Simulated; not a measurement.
# Run report: SrCl2, single-point calculation

System: SrCl2 (3 atoms in the cell).
Method: DFT, PBEsol, all-electron LAPW, scalar-relativistic; levels at fixed fractional wave vectors of a strained or displaced cell, no spin polarisation.

The structure derives from an entry of the Crystallography Open Database. It belongs to a series of runs on one base structure; here: film at in-plane strain -0.005.

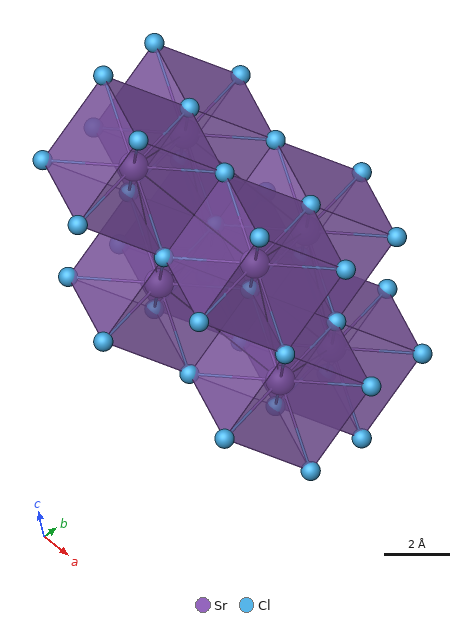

Figure 1. The structure (polyhedral view of the reduced cell, seen slightly off an axis; polyhedra are completed across the faces of the cell).

Summary

```json
{"quantity": "outcome", "value": "converged"}
{"quantity": "space group (tolerance 0.01 Å)", "value": "I4/mmm (139)"}
{"quantity": "electrons in bands (core shells apart)", "value": "56"}
{"quantity": "free energy", "value": "−111553.3621 eV"}
{"quantity": "Fermi energy", "value": "4.343 eV"}
{"quantity": "gap on the k-point mesh", "value": "5.26 eV"}
{"quantity": "pressure", "value": "0.26 GPa"}
{"quantity": "largest force (length of the vector)", "value": "under 0.001 eV/Å"}
{"quantity": "hardware", "value": "1 thread of Intel Xeon @ 2.90GHz (Ice Lake), 64 GiB of memory available, shared host"}
{"quantity": "wall time", "value": "17 s"}
{"quantity": "peak memory", "value": "0.37 GiB"}
```

The input
```yaml
crystal:
  lattice:
    - [3.43804426515, 3.43804426515, 0.0]
    - [-3.43804426515, 3.43804426515, 0.0]
    - [0.0, 3.43804426515, 3.46325951473]
  atoms:
    - { symbol: Sr, position: [0.0, 0.0, 0.0] }
    - { symbol: Cl, position: [0.25, 0.75, 0.5] }
    - { symbol: Cl, position: [0.75, 0.25, 0.5] }
kpoints:
  mp_grid: { grid: [6, 6, 6] }
scf:
  occupations: { method: fixed }
  convergence: { dr2_threshold: 1.0e-10 }
hamiltonian:
  xc: pbesol
  pseudopotentials: { kind: all_electron, lapw: { basis_error: 0.0005 } }
output:
  forces: true
  stress: true
  eigenstates:
    kpoints:
      - [0.0, 0.0, 0.0]
      - [-0.5, 0.5, 0.0]
      - [-0.5, -0.5, -0.5]
      - [0.0, 0.0, -0.5]
      - [0.0, -0.5, -0.5]
      - [0.0, 0.5, 0.0]
      - [-0.5, 0.0, 0.0]
      - [-0.5, 0.0, -0.5]
  eigenvalues: true
```

Command:
```bash
dft run input.yaml --threads 1 --pin off --max-ram 3072MiB --backend cpu --events-out ev --progress --plain --runs-dir out
```

Log
```
LAPW: plane waves up to 6.730 Å⁻¹, error target 5.0e-4 eV per atom; small_component_spin mean_spin; Cl in spheres of 1.446 Å, 15 of its electrons in bands, Dirac shells []; Sr in spheres of 1.539 Å, 26 of its electrons in bands, Dirac shells [] (how accurate: hamiltonian.pseudopotentials.lapw.basis_error, Limitations)
Engine: dft, x86_64-unknown-linux-gnu
Pseudopotentials: kind: all_electron
Pseudopotential: Sr, LAPW, valence charge 26, lapw/all_electron/scalar/gaussian/Sr, Koelling and Harmon's equation, gaussian nucleus
Pseudopotential: Cl, LAPW, valence charge 15, lapw/all_electron/scalar/gaussian/Cl, Koelling and Harmon's equation, gaussian nucleus
Functional definition: PBEsol
  exchange = pbesol_x
  correlation = pbesol_c
davidson cushion auto → on  (no smearing: the cushion is to keep the highest requested band from converging to the state above it; pin scf.eigensolver.cushion to override)
Crystal: 3 atoms, lattice volume = 81.872 Å³
Basis set: ecut = 172.545902524301 eV, 411 PW (Γ), exchange–correlation at level 2
Bands: 34, of which v1, the nominal top of the filled ones, is band 28 counted from 1 (27 counted from 0)
Symmetry: 16 space group operations
Space group: I4/mmm (ITA 139), of the structure as read, at distance tolerance 4.3e-5 Å
k-points: 30 of 216
Non-local potential: Sr, projectors of the file, none
Non-local potential: Cl, projectors of the file, none
Initial density: superposition of atomic densities (chi_scale 0.1, normalization cell, long waves kept (reshape's long-wave potential 0.00 eV rms))
Initial wavefunctions: plane waves of lowest kinetic energy (no species holds an atomic orbital)
Functional: x = pbesol(κ = 0.804, μ = 0.12345679012345678), c = pbesol(β = 0.046)
iter 1 solved again at ethr=9.36e-4 eV; its pass at ethr=1.00e-1 eV (dr2=5.24e-1 eV) is discarded
SCF iter   1: F=—  HF=-111553.581792 eV  |F-HF|=—  |Δ(HF+E_count)|=         —  Δρ=1.83e-2  dr2=5.24e-1  ethr=9.36e-4  ⟨swp⟩=2.3  Hψ=6149  notcnv=0
preconditioner: auto → none  [insulator: Δε(μ)=5.654 eV  Ē_g=14.881 eV  n_scr=14 (ndim 8)  ℏωp=19.2 eV  f_vac=0.100  ε∞_Penn≈2.7]
iter 2 solved again at ethr=6.95e-5 eV; its pass at ethr=9.36e-4 eV (dr2=3.89e-2 eV) is discarded
SCF iter   2: F=—  HF=-111553.346832 eV  |F-HF|=—  |Δ(HF+E_count)|=   2.35e-1  Δρ=5.09e-3  dr2=3.89e-2  ethr=6.95e-5  ⟨swp⟩=2.0  Hψ=5582  notcnv=0
SCF iter   3: F=—  HF=-111553.354180 eV  |F-HF|=—  |Δ(HF+E_count)|=         —  Δρ=2.83e-3  dr2=1.26e-2  ethr=6.95e-5  ⟨swp⟩=3.0  Hψ=3420  notcnv=0
the basis was enlarged: its passes take 282.8 KiB over the memory plan, 1 of 1 planned eigensolver slots
SCF iter   4: F=—  HF=-111553.361960 eV  |F-HF|=—  |Δ(HF+E_count)|=   7.78e-3  Δρ=2.29e-4  dr2=7.40e-5  ethr=2.25e-5  ⟨swp⟩=3.5  Hψ=3500  notcnv=0
SCF iter   5: F=—  HF=-111553.362096 eV  |F-HF|=—  |Δ(HF+E_count)|=   1.35e-4  Δρ=5.88e-5  dr2=3.46e-6  ethr=1.32e-7  ⟨swp⟩=4.0  Hψ=3663  notcnv=0
SCF iter   6: F=—  HF=-111553.362108 eV  |F-HF|=—  |Δ(HF+E_count)|=   1.27e-5  Δρ=1.06e-5  dr2=7.40e-8  ethr=6.18e-9  ⟨swp⟩=4.0  Hψ=3793  notcnv=0
SCF iter   7: F=—  HF=-111553.362109 eV  |F-HF|=—  |Δ(HF+E_count)|=   4.07e-7  Δρ=1.22e-6  dr2=2.59e-9  ethr=1.32e-10  ⟨swp⟩=4.4  Hψ=3801  notcnv=0
SCF iter   8: F=—  HF=-111553.362109 eV  |F-HF|=—  |Δ(HF+E_count)|=   1.60e-8  Δρ=2.88e-7  dr2=1.52e-10  ethr=6.86e-12 (applied; sched 4.63e-12)  ⟨swp⟩=4.2  Hψ=3738  notcnv=0
SCF iter   9: F=-111553.362109 eV  HF=-111553.362109 eV  |F-HF|=4.37e-11  |Δ(HF+E_count)|=   1.00e-9  Δρ=2.53e-8  dr2=5.54e-13  ethr=6.48e-12 (applied; sched 1.00e-12)  ⟨swp⟩=3.9  Hψ=3489  notcnv=0
SCF 1 converged in 9 iterations: F = -111553.362109 eV  dr2 = 5.54e-13
```

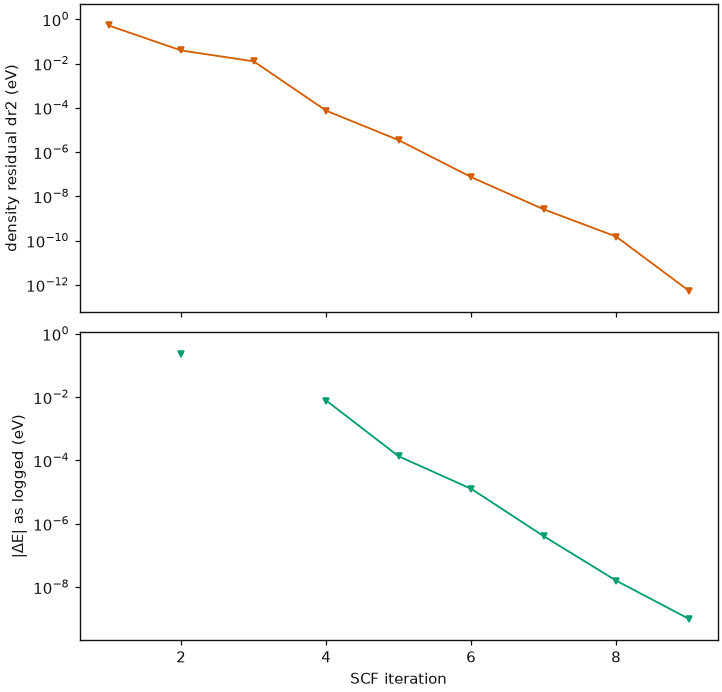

Figure 2. Convergence of the self-consistent field: density residual dr2 and size of the energy change against the SCF iteration. The residual falls at every step.

```
NSCF: frozen V_eff on 8 k-points
SCF converged after 9 iterations
Free energy (F): -111553.362109 eV
Harris-Foulkes:  -111553.362109 eV  (|F-HF|=4.37e-11)
Internal energy: -111553.362109 eV  (E = F + TS)
E sigma→0 (E₀):  -111553.362109 eV
Fermi energy:    4.342509 eV
--- Per-component energies (eV) ---
  E_band       = -5826.346782
  E_kinetic    = 114236.112179
  E_xc         = -4308.993803
  E_electrostatic = -221480.480485  (all electrons and nuclei)
  E_smearing   = -0.000000  (= −TS)
  E_closure    = 0.000000  (closes the sum)
  E_atoms      = -111540.066646  (free atoms, spherical and without spin; not in F)
  Σ components = -111553.362109   (vs F -111553.362109, Δ=0.00e0)
  Basis errors (estimates in eV, not in F): energy 2.4e-4 per atom: plane waves 2.2e-4 (1.2e-4 summed), levels above the bands 0.0e0, relativity 8.1e-9, radial functions 2.2e-5, core shells 4.7e-7; eigenvalues (radial functions only) 1.8e-6; not estimated: angular momenta, meshes, grids; target (lapw.basis_error) 5.0e-4; muffin-tin radii Cl 1.446 Å, Sr 1.539 Å
--- Forces (eV/Å), atoms counted from 1 ---
  atom   1  Sr     0.00000000    -0.00000000     0.00000000
  atom   2  Cl     0.00000000     0.00000000     0.00000000
  atom   3  Cl    -0.00000000     0.00000000    -0.00000000
  max |Σ_I F_I| component: 1.38e-30 eV/Å
--- Stress (GPa, compression-positive) ---
        0.383990      -0.000000       0.000000
       -0.000000       0.383990      -0.000000
        0.000000      -0.000000      -0.002700
  P = ⅓ Tr σ = 0.2551 GPa (2.551 kbar)
--- Band table (eV; the first three rows and the last of 30) ---
  k-point 0: bands = ["-243.1457", "-243.1457", "-243.1454", "-239.1221", "-239.1221", "-178.3280", "-178.3280", "-178.3263", "-178.3263", "-178.3263", "-178.3263", "-115.3466", "-115.3463", "-115.3440", "-115.3438", "-115.3438", "-28.3036", "-10.3403", "-10.3403", "-10.3389", "-9.0783", "-8.1355", "2.0293", "2.0293", "2.0527", "3.9333", "3.9918", "3.9918", "9.6025", "10.2577", "10.3081", "13.1669", "13.2026", "13.2026"]
  k-point 1: bands = ["-243.1457", "-243.1457", "-243.1454", "-239.1221", "-239.1221", "-178.3280", "-178.3280", "-178.3263", "-178.3263", "-178.3263", "-178.3263", "-115.3466", "-115.3463", "-115.3440", "-115.3438", "-115.3438", "-28.3023", "-10.4974", "-10.3506", "-10.3506", "-8.8139", "-8.2221", "2.0865", "2.0865", "2.5161", "3.1170", "4.0030", "4.0030", "10.2351", "10.5771", "10.5833", "12.5957", "12.5957", "12.9508"]
  k-point 2: bands = ["-243.1457", "-243.1457", "-243.1454", "-239.1221", "-239.1221", "-178.3280", "-178.3280", "-178.3263", "-178.3263", "-178.3263", "-178.3263", "-115.3466", "-115.3463", "-115.3440", "-115.3438", "-115.3438", "-28.2995", "-10.7178", "-10.3713", "-10.3713", "-8.3856", "-8.3654", "1.8897", "2.2367", "2.2367", "3.6060", "3.9633", "3.9633", "9.9828", "11.3162", "11.7732", "12.1928", "12.3146", "12.3146"]
  k-point 29: bands = ["-243.1457", "-243.1457", "-243.1454", "-239.1221", "-239.1221", "-178.3280", "-178.3280", "-178.3263", "-178.3263", "-178.3263", "-178.3263", "-115.3466", "-115.3463", "-115.3440", "-115.3438", "-115.3438", "-28.2980", "-10.7068", "-10.5018", "-10.3809", "-8.3824", "-8.2188", "1.5537", "2.0800", "2.6742", "3.4142", "3.9821", "4.2692", "10.1475", "11.4395", "11.5624", "11.7678", "12.4799", "13.9591"]
```

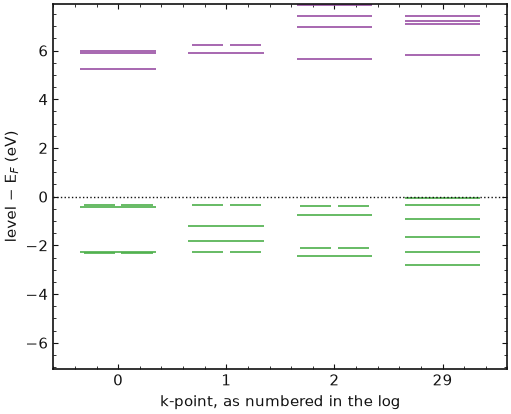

Figure 3. Kohn–Sham levels near the Fermi level (dotted) at the few k-points that the log prints; levels within 0.02 eV of each other stand side by side. Among these points the highest filled and lowest empty levels are 5.33 eV apart; the gap on the full mesh, 5.26 eV, has an edge at a point that isn't printed.
